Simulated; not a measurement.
**Charge state −1 of H_i (bond centre, by O) in Al2O3 (R-3c)**

Wanted: the geometry of H_i (bond centre, by O) at charge −1 in Al2O3 (R-3c), and the states that it brings. We take a cell of 80 host atoms with 1 H put in.

Calculated with an electronic-structure code; plane-wave PAW DFT, PBEsol; relaxation and single points of a defect supercell at fixed charge in a uniform background.

### Step 1. The structure

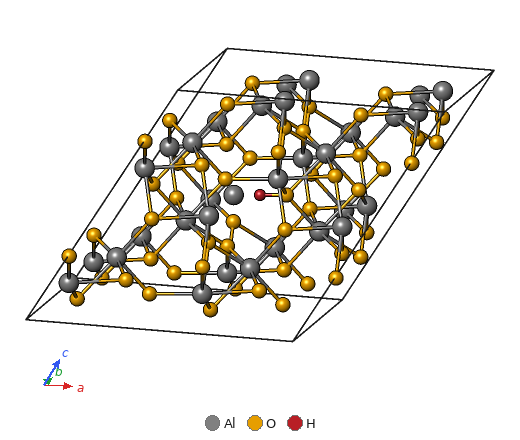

The cell as given, from a free direction (aluminium grey, oxygen orange, hydrogen red). Some periodic images of atoms are drawn too.

The cell holds 81 atoms: 32 Al, 48 O and 1 H. Its edges and angles: a = 10.280 Å, b = 10.280 Å, c = 10.280 Å, α = 55.3°, β = 55.3°, γ = 55.3°. It derives from Al2O3 (space group R-3c). Nearest the centre at fractional (0.526, 0.352, 0.449): H81 at 0.00 Å, Al2 at 0.93 Å, O49 at 0.93 Å, O18 at 2.13 Å, O47 at 2.19 Å, O26 at 2.24 Å, Al53 at 2.24 Å, O20 at 2.24 Å. The cell carries charge −1.

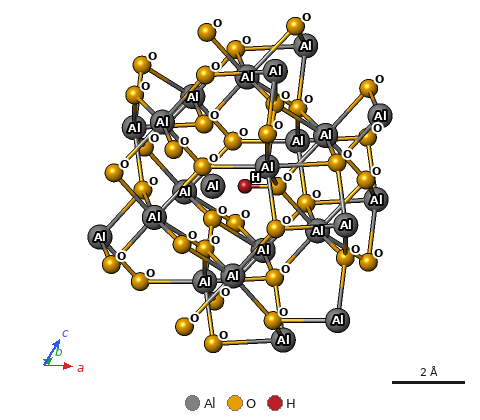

The atoms within 5 Å of the centre.

The host's dielectric constants go in as inputs: (3.30, 3.30, 3.26) for the electrons alone, (9.72, 9.72, 11.81) with the ions, computed on the host (DFPT, PBEsol).

The cell's shortest repeat is 9.5 Å.

### Step 2. Relaxing the atoms, PBEsol

Each atom starts 0.05 Å or so off its site in a random direction. Forces are taken at one point at (¼, ¼, ¼). The cell holds 1 electron more than the neutral one, with a uniform background that keeps it neutral on the whole.

Contents of qm1.relax/input.yaml:

```yaml
crystal:
  lattice:
    - [4.77386743, 2.75619364, 8.67653806]
    - [-4.77386743, 2.75619364, 8.67653806]
    - [0.0, -5.51238729, 8.67653806]
  atoms:
    - { symbol: Al, position: [0.32396044, 0.32396044, 0.32396044] }
    - { symbol: Al, position: [0.42603956, 0.42603956, 0.42603956] }
    - { symbol: Al, position: [0.07396044, 0.07396044, 0.07396044] }
    - { symbol: Al, position: [0.17603956, 0.17603956, 0.17603956] }
    - { symbol: O, position: [0.22207012, 0.02792988, 0.375] }
    - { symbol: O, position: [0.47207012, 0.125, 0.27792988] }
    - { symbol: O, position: [0.02792988, 0.375, 0.22207012] }
    - { symbol: O, position: [0.375, 0.22207012, 0.02792988] }
    - { symbol: O, position: [0.125, 0.27792988, 0.47207012] }
    - { symbol: O, position: [0.27792988, 0.47207012, 0.125] }
    - { symbol: Al, position: [0.32396044, 0.32396044, 0.82396044] }
    - { symbol: Al, position: [0.42603956, 0.42603956, 0.92603956] }
    - { symbol: Al, position: [0.07396044, 0.07396044, 0.57396044] }
    - { symbol: Al, position: [0.17603956, 0.17603956, 0.67603956] }
    - { symbol: O, position: [0.22207012, 0.02792988, 0.875] }
    - { symbol: O, position: [0.47207012, 0.125, 0.77792988] }
    - { symbol: O, position: [0.02792988, 0.375, 0.72207012] }
    - { symbol: O, position: [0.375, 0.22207012, 0.52792988] }
    - { symbol: O, position: [0.125, 0.27792988, 0.97207012] }
    - { symbol: O, position: [0.27792988, 0.47207012, 0.625] }
    - { symbol: Al, position: [0.32396044, 0.82396044, 0.32396044] }
    - { symbol: Al, position: [0.42603956, 0.92603956, 0.42603956] }
    - { symbol: Al, position: [0.07396044, 0.57396044, 0.07396044] }
    - { symbol: Al, position: [0.17603956, 0.67603956, 0.17603956] }
    - { symbol: O, position: [0.22207012, 0.52792988, 0.375] }
    - { symbol: O, position: [0.47207012, 0.625, 0.27792988] }
    - { symbol: O, position: [0.02792988, 0.875, 0.22207012] }
    - { symbol: O, position: [0.375, 0.72207012, 0.02792988] }
    - { symbol: O, position: [0.125, 0.77792988, 0.47207012] }
    - { symbol: O, position: [0.27792988, 0.97207012, 0.125] }
    - { symbol: Al, position: [0.32396044, 0.82396044, 0.82396044] }
    - { symbol: Al, position: [0.42603956, 0.92603956, 0.92603956] }
    - { symbol: Al, position: [0.07396044, 0.57396044, 0.57396044] }
    - { symbol: Al, position: [0.17603956, 0.67603956, 0.67603956] }
    - { symbol: O, position: [0.22207012, 0.52792988, 0.875] }
    - { symbol: O, position: [0.47207012, 0.625, 0.77792988] }
    - { symbol: O, position: [0.02792988, 0.875, 0.72207012] }
    - { symbol: O, position: [0.375, 0.72207012, 0.52792988] }
    - { symbol: O, position: [0.125, 0.77792988, 0.97207012] }
    - { symbol: O, position: [0.27792988, 0.97207012, 0.625] }
    - { symbol: Al, position: [0.82396044, 0.32396044, 0.32396044] }
    - { symbol: Al, position: [0.92603956, 0.42603956, 0.42603956] }
    - { symbol: Al, position: [0.57396044, 0.07396044, 0.07396044] }
    - { symbol: Al, position: [0.67603956, 0.17603956, 0.17603956] }
    - { symbol: O, position: [0.72207012, 0.02792988, 0.375] }
    - { symbol: O, position: [0.97207012, 0.125, 0.27792988] }
    - { symbol: O, position: [0.52792988, 0.375, 0.22207012] }
    - { symbol: O, position: [0.875, 0.22207012, 0.02792988] }
    - { symbol: O, position: [0.625, 0.27792988, 0.47207012] }
    - { symbol: O, position: [0.77792988, 0.47207012, 0.125] }
    - { symbol: Al, position: [0.82396044, 0.32396044, 0.82396044] }
    - { symbol: Al, position: [0.92603956, 0.42603956, 0.92603956] }
    - { symbol: Al, position: [0.57396044, 0.07396044, 0.57396044] }
    - { symbol: Al, position: [0.67603956, 0.17603956, 0.67603956] }
    - { symbol: O, position: [0.72207012, 0.02792988, 0.875] }
    - { symbol: O, position: [0.97207012, 0.125, 0.77792988] }
    - { symbol: O, position: [0.52792988, 0.375, 0.72207012] }
    - { symbol: O, position: [0.875, 0.22207012, 0.52792988] }
    - { symbol: O, position: [0.625, 0.27792988, 0.97207012] }
    - { symbol: O, position: [0.77792988, 0.47207012, 0.625] }
    - { symbol: Al, position: [0.82396044, 0.82396044, 0.32396044] }
    - { symbol: Al, position: [0.92603956, 0.92603956, 0.42603956] }
    - { symbol: Al, position: [0.57396044, 0.57396044, 0.07396044] }
    - { symbol: Al, position: [0.67603956, 0.67603956, 0.17603956] }
    - { symbol: O, position: [0.72207012, 0.52792988, 0.375] }
    - { symbol: O, position: [0.97207012, 0.625, 0.27792988] }
    - { symbol: O, position: [0.52792988, 0.875, 0.22207012] }
    - { symbol: O, position: [0.875, 0.72207012, 0.02792988] }
    - { symbol: O, position: [0.625, 0.77792988, 0.47207012] }
    - { symbol: O, position: [0.77792988, 0.97207012, 0.125] }
    - { symbol: Al, position: [0.82396044, 0.82396044, 0.82396044] }
    - { symbol: Al, position: [0.92603956, 0.92603956, 0.92603956] }
    - { symbol: Al, position: [0.57396044, 0.57396044, 0.57396044] }
    - { symbol: Al, position: [0.67603956, 0.67603956, 0.67603956] }
    - { symbol: O, position: [0.72207012, 0.52792988, 0.875] }
    - { symbol: O, position: [0.97207012, 0.625, 0.77792988] }
    - { symbol: O, position: [0.52792988, 0.875, 0.72207012] }
    - { symbol: O, position: [0.875, 0.72207012, 0.52792988] }
    - { symbol: O, position: [0.625, 0.77792988, 0.97207012] }
    - { symbol: O, position: [0.77792988, 0.97207012, 0.625] }
    - { symbol: H, position: [0.525524, 0.35206, 0.448988] }
  host:
    repeats: [2, 2, 2]
    atoms:
      - { symbol: Al, position: [0.64792089, 0.64792089, 0.64792089] }
      - { symbol: Al, position: [0.85207911, 0.85207911, 0.85207911] }
      # ... 8 more atoms of the perfect host
total_charge: -1
basis:
  ecutwfc: 420
  xc_grid: 2
hamiltonian:
  xc: pbesol
kpoints:
  mp_grid: { grid: [1, 1, 1], shift: [0.25, 0.25, 0.25] }
scf:
  occupations: { method: fixed }
  max_iter: 80
output:
  forces: true
  charged_corrections:
    epsilon: [3.3, 3.3, 3.26]
    static_epsilon: [9.72, 9.72, 11.81]
    defect_position: [0.525524, 0.35206, 0.448988]
relax:
  f_tol: 0.02
  max_steps: 80
  random_displacement: { amplitude: 0.05, seed: 3669 }
checkpoint:
  write: "../qm1.relax.run"
  compress: false
  write_wavefunctions: true
  write_every: 100000
```

The run is started by

```sh
$ dft run input.yaml --threads 8 --pin off --max-ram 22609MiB --backend cpu --events-out ev --progress --plain --runs-dir out
```

Numbers of over 12 decimals in the logs are rounded to 6 here.

The program printed:

```text
[... repeated set-up lines and file paths are left out, and long positions are rounded to six places ...]
Engine: dft, aarch64-unknown-linux-gnu
Pseudopotentials: kind: paw
Pseudopotential: Al, paw, valence charge 3, recommended cutoff 420 eV (normal), Al.paw
Pseudopotential: O, paw, valence charge 6, recommended cutoff 420 eV (normal), O.paw
Pseudopotential: H, paw, valence charge 1, recommended cutoff 420 eV (normal), H.paw
Functional definition: PBEsol
  exchange = pbesol_x
  correlation = pbesol_c
Crystal: 81 atoms, lattice volume = 684.980 Å³
Basis set: ecut = 420 eV, 13367 PW (Γ), exchange–correlation on 144×144×144 points (8 copies of the dense FFT grid, shifted against one another)
Bands: 274, of which v1, the nominal top of the filled ones, is band 193 counted from 1 (192 counted from 0)
Symmetry: 1 space group operations
k-points: 1
Non-local potential: Al, projectors of the file, l = 0: 2, l = 1: 2, l = 2: 1
Non-local potential: O, projectors of the file, l = 0: 2, l = 1: 2, l = 2: 1
Non-local potential: H, projectors of the file, l = 0: 2, l = 1: 1
PAW form: soft (Blöchl's): semilocal exchange-correlation on the pseudo side does not see the compensation charge
PAW frozen core: Al, regenerated for the run's functional, and the local potential with it (the file was generated under x = pbe(κ = 0.804, μ = 0.219515), c = pbe(β = 0.066725))
PAW frozen core: O, regenerated for the run's functional, and the local potential with it (the file was generated under x = pbe(κ = 0.804, μ = 0.219515), c = pbe(β = 0.066725))
PAW one-centre angular grid: Al, 110 points (default); XC on 64 Gauss nodes
PAW one-centre angular grid: O, 110 points (default); XC on 64 Gauss nodes
PAW one-centre angular grid: H, 110 points (default); XC on 64 Gauss nodes
Initial density: superposition of atomic densities (neutral atoms scaled as one to the charged cell's electrons: chi_scale 0, normalization atom), corrected by the library's trained network
Initial wavefunctions: pseudopotential atomic-orbital guess
Functional: x = pbesol(κ = 0.804, μ = 0.123457), c = pbesol(β = 0.046)
SCF iter   1: F=—  HF=-43816.998265 eV  |F-HF|=—  |Δ(HF+E_count)|=         —  Δρ=2.40e-2  dr2=3.32e0  ethr=1.77e-3  ⟨swp⟩=6.0  Hψ=898  notcnv=0  defer=79
preconditioner: auto → Resta (q_TF=auto, 2.480 Å⁻¹)  ε∞=3.6  [insulator: Δε(μ)=1.233 eV  Ē_g=17.281 eV  n_scr=174 (ndim 8)  ℏωp=27.8 eV  f_vac=0.000  ε∞_Penn≈3.6]
SCF iter   2: F=—  HF=-43815.999600 eV  |F-HF|=—  |Δ(HF+E_count)|=   9.99e-1  Δρ=5.33e-3  dr2=1.31e-1  ethr=8.61e-4  ⟨swp⟩=3.0  Hψ=479  notcnv=0  defer=79
SCF iter   3: F=—  HF=-43815.984210 eV  |F-HF|=—  |Δ(HF+E_count)|=   1.54e-2  Δρ=2.53e-3  dr2=2.92e-2  ethr=3.40e-5  ⟨swp⟩=3.0  Hψ=397  notcnv=0  defer=79
SCF iter   4: F=—  HF=-43815.982951 eV  |F-HF|=—  |Δ(HF+E_count)|=   1.26e-3  Δρ=1.25e-3  dr2=1.15e-2  ethr=7.56e-6  ⟨swp⟩=4.0  Hψ=544  notcnv=0  defer=79
SCF iter   5: F=—  HF=-43815.981300 eV  |F-HF|=—  |Δ(HF+E_count)|=   1.65e-3  Δρ=2.09e-4  dr2=2.48e-4  ethr=2.98e-6  ⟨swp⟩=3.0  Hψ=397  notcnv=0  defer=79
SCF iter   6: F=—  HF=-43815.981894 eV  |F-HF|=—  |Δ(HF+E_count)|=   5.94e-4  Δρ=8.29e-5  dr2=3.42e-5  ethr=6.42e-8  ⟨swp⟩=2.0  Hψ=467  notcnv=0  defer=79
SCF iter   7: F=-43815.981888 eV  HF=-43815.981889 eV  |F-HF|=1.15e-6  |Δ(HF+E_count)|=   4.30e-6  Δρ=2.81e-5  dr2=3.68e-6  ethr=2.59e-9  ⟨swp⟩=5.0  Hψ=823  notcnv=0
SCF 1 converged in 7 iterations: F = -43815.981888 eV  dr2 = 3.68e-6
  greatest PAW one-centre occupation: 0.889 electrons in one spin orbital (limit 2), on the O atom at site 48 (counted from 0), in its partial waves of l = 0
relax step   1: F+E_penalty+E_count = -43815.98188825 eV  Δ(F+E_penalty+E_count) = +0.000e0 eV  max|allowed force component| = 3.013e1 eV/Å  Δτ_max = 0.0000 Å  (7 SCF iters, dr2 threshold 1.00e-5 eV, accepted)
[... the SCF cycles and remarks between the steps are left out from here to the last step ...]
relax step   2: F+E_penalty+E_count = -43821.84486536 eV  Δ(F+E_penalty+E_count) = -5.863e0 eV  max|allowed force component| = 1.605e1 eV/Å  Δτ_max = 0.1041 Å  (7 SCF iters, dr2 threshold 1.00e-4 eV, accepted)
relax step   3: F+E_penalty+E_count = -43826.22386390 eV  Δ(F+E_penalty+E_count) = -4.379e0 eV  max|allowed force component| = 5.458e0 eV/Å  Δτ_max = 0.1949 Å  (9 SCF iters, dr2 threshold 1.00e-4 eV, accepted)
relax step   4: F+E_penalty+E_count = -43827.81066113 eV  Δ(F+E_penalty+E_count) = -1.587e0 eV  max|allowed force component| = 4.492e0 eV/Å  Δτ_max = 0.2000 Å  (7 SCF iters, dr2 threshold 1.00e-4 eV, accepted)
relax step   5: F+E_penalty+E_count = -43828.90424355 eV  Δ(F+E_penalty+E_count) = -1.094e0 eV  max|allowed force component| = 3.675e0 eV/Å  Δτ_max = 0.1954 Å  (6 SCF iters, dr2 threshold 1.00e-4 eV, accepted)
relax step   6: F+E_penalty+E_count = -43829.62267184 eV  Δ(F+E_penalty+E_count) = -7.184e-1 eV  max|allowed force component| = 2.329e0 eV/Å  Δτ_max = 0.1935 Å  (6 SCF iters, dr2 threshold 1.00e-4 eV, accepted)
relax step   7: F+E_penalty+E_count = -43830.07064346 eV  Δ(F+E_penalty+E_count) = -4.480e-1 eV  max|allowed force component| = 9.563e-1 eV/Å  Δτ_max = 0.2000 Å  (5 SCF iters, dr2 threshold 1.00e-4 eV, accepted)
relax step   8: F+E_penalty+E_count = -43830.39209088 eV  Δ(F+E_penalty+E_count) = -3.214e-1 eV  max|allowed force component| = 6.757e-1 eV/Å  Δτ_max = 0.2000 Å  (5 SCF iters, dr2 threshold 1.00e-4 eV, accepted)
relax step   9: F+E_penalty+E_count = -43830.65077796 eV  Δ(F+E_penalty+E_count) = -2.587e-1 eV  max|allowed force component| = 6.924e-1 eV/Å  Δτ_max = 0.2000 Å  (5 SCF iters, dr2 threshold 7.70e-5 eV, accepted)
relax step  10: F+E_penalty+E_count = -43830.94301886 eV  Δ(F+E_penalty+E_count) = -2.922e-1 eV  max|allowed force component| = 7.879e-1 eV/Å  Δτ_max = 0.1964 Å  (5 SCF iters, dr2 threshold 1.00e-4 eV, accepted)
relax step  11: F+E_penalty+E_count = -43831.33887050 eV  Δ(F+E_penalty+E_count) = -3.959e-1 eV  max|allowed force component| = 8.717e-1 eV/Å  Δτ_max = 0.1947 Å  (6 SCF iters, dr2 threshold 1.00e-4 eV, accepted)
relax step  12: F+E_penalty+E_count = -43831.56590406 eV  Δ(F+E_penalty+E_count) = -2.270e-1 eV  max|allowed force component| = 1.629e-1 eV/Å  Δτ_max = 0.1749 Å  (5 SCF iters, dr2 threshold 1.00e-4 eV, accepted)
relax step  13: F+E_penalty+E_count = -43831.57132591 eV  Δ(F+E_penalty+E_count) = -5.422e-3 eV  max|allowed force component| = 1.362e-2 eV/Å  Δτ_max = 0.0095 Å  (5 SCF iters, dr2 threshold 1.66e-6 eV, accepted)
iter 1 solved again at ethr=6.25e-11 eV; its pass at ethr=3.10e-3 eV (dr2=2.41e-7 eV) is discarded
SCF iter   1: F=—  HF=-43831.571304 eV  |F-HF|=—  |Δ(HF+E_count)|=         —  Δρ=6.80e-6  dr2=2.43e-7  ethr=6.25e-11  ⟨swp⟩=1.0  Hψ=623  notcnv=0  defer=78
SCF iter   2: F=-43831.571326 eV  HF=-43831.571326 eV  |F-HF|=7.00e-9  |Δ(HF+E_count)|=   2.16e-5  Δρ=2.50e-6  dr2=4.03e-8  ethr=2.59e-11  ⟨swp⟩=2.0  Hψ=859  notcnv=0
SCF 14 converged in 2 iterations: F = -43831.571326 eV  dr2 = 4.03e-8
relax step  14: F+E_penalty+E_count = -43831.57132602 eV  Δ(F+E_penalty+E_count) = -1.051e-7 eV  max|allowed force component| = 1.366e-2 eV/Å  Δτ_max = 0.0000 Å  (2 SCF iters, accepted)
NSCF: frozen V_eff on 1 k-points
the band table was solved once a step of the walk had ended and its energy, with any forces and stress, was formed, with the checks that follow a solve (1381 applications of the Hamiltonian). They found nothing against the state; [...]
SCF converged after 2 iterations
Free energy (F): -43831.571326 eV
Harris-Foulkes:  -43831.571326 eV  (|F-HF|=7.00e-9)
Internal energy: -43831.571326 eV  (E = F + TS)
E sigma→0 (E₀):  -43831.571326 eV
Fermi energy:    10.373866 eV
--- Per-component energies (eV) ---
  E_band       = 495.063449
  E_kinetic    = 9466.322337
  E_local      = -15803.281861  (includes V_loc(G=0)·N_el)
  E_nonlocal   = 2617.880561
  E_hartree    = 5825.593515
  E_xc         = -4868.170232
  E_vxc        = -5568.866115  (∫ρ·V_xc dr)
  E_paw        = -21897.700842  (= ΣΔE_a)
  E_vpaw       = -1868.297471  (= ΣTr[D̂ρ^β])
  E_aug_tail   = 0.119937  (compensation charges beyond the density's cutoff)
  E_ewald      = -19174.641011
  E_core_change = 2.306268  (= ΣΔE_core)
  E_smearing   = -0.000000  (= −TS)
  E_closure    = -0.000000  (closes the sum)
  E_deformation_potential = -18.625975  (in the stress; not in F)
  Σ components = -43831.571326   (vs F -43831.571326, Δ=0.00e0)
--- Forces (eV/Å), atoms counted from 1 ---
  atom   1  Al     0.00096041    -0.00070297     0.00287333
  atom   2  Al     0.00359939    -0.00078999     0.01023898
  [... 15 atoms left out ...]
  atom  18  O     -0.00357828     0.00582485     0.00548700
  [... 1 atom left out ...]
  atom  20  O     -0.00060229     0.00198069     0.00579918
  [... 5 atoms left out ...]
  atom  26  O      0.00589446     0.00048895     0.00334677
  [... 14 atoms left out ...]
  atom  41  Al     0.00547218    -0.00290557    -0.00476640
  [... 5 atoms left out ...]
  atom  47  O     -0.00389717    -0.00496626     0.00563150
  [... 1 atom left out ...]
  atom  49  O     -0.00539263    -0.00309405     0.00382771
  [... 3 atoms left out ...]
  atom  53  Al     0.00151005     0.00609070     0.01365931
  atom  54  Al     0.00589536    -0.00052805     0.00169512
  [... 26 atoms left out ...]
  atom  81  H     -0.00029158    -0.00066677    -0.00033363
  max |Σ_I F_I| component: 2.43e-5 eV/Å
--- Charged-cell corrections in eV (Makov–Payne, q = -1.000 e, ε = [9.720, 9.720, 11.810]) ---
  F (periodic)     = -43831.571326  (uncorrected; the corrections below are reported, never added to it)
  E_corr1          = +0.227441  (monopole, q²α_M/2ε̄L, of the cell on which ε is isotropic)
  F Makov-Payne    = -43831.343885  (F + E_corr1; no measured alignment; for a localised charge, not one spread in a band: unchecked)
  no potential alignment in this run, which stands beside a crystal: run the host's input off dft write-host-input, and read the two finished runs by dft place-levels (neither reads a slab, a wire or a sheet, whose cell leaves a vacuum)
--- Band table (eV) ---
  k-point 0: bands = ["-11.5155", "-10.9942", "-10.5577", "-10.5573", [... 266 left out ...] "20.6181", "20.6270", "20.7157", "20.7159"]
--- Relaxed structure (14 steps of the walk, 14 accepted, 0 SCFs on fresh bases) ---
  F+E_penalty+E_count = -43831.57132602 eV   max|allowed force component| = 1.366e-2 eV/Å
  atoms:
    - { symbol: Al, position: [0.327548, 0.325942, 0.327162] }
    - { symbol: Al, position: [0.435707, 0.434105, 0.435304] }
    [... 15 atoms left out ...]
    - { symbol: O, position: [0.375177, 0.221367, 0.529882] }
    [... 1 atom left out ...]
    - { symbol: O, position: [0.261264, 0.467198, 0.638298] }
    [... 5 atoms left out ...]
    - { symbol: O, position: [0.468781, 0.637108, 0.260876] }
    [... 14 atoms left out ...]
    - { symbol: Al, position: [0.827725, 0.322066, 0.321767] }
    [... 5 atoms left out ...]
    - { symbol: O, position: [0.530278, 0.373558, 0.222599] }
    [... 1 atom left out ...]
    - { symbol: O, position: [0.638735, 0.259627, 0.468397] }
    [... 3 atoms left out ...]
    - { symbol: Al, position: [0.574328, 0.070693, 0.572152] }
    - { symbol: Al, position: [0.677803, 0.170667, 0.675920] }
    [... 26 atoms left out ...]
    - { symbol: H, position: [0.500028, 0.498369, 0.499588] }
```

It took 81 s on 8 threads of Arm Neoverse V2, shared host; peak memory 1.4 GiB; 7.7 min of CPU time.

(Continued in part 2 of 2.)

[Logs are printed without paths, hosts, clocks, repeated set-up lines and the standing remarks that a program may print on its own settings, such as how far it seeks lower states.]

[Hosts, paths, dates, database ids (printed as entryN), source tags and the programs' standing remarks are cut or masked in the printed files.]

[A defect's name tells the site on which it was built; relaxed atoms can leave that site.]

[For some hosts the program warned that the k-mesh of the response run may be too coarse for force constants and the static dielectric constant; such warnings are not shown here.]
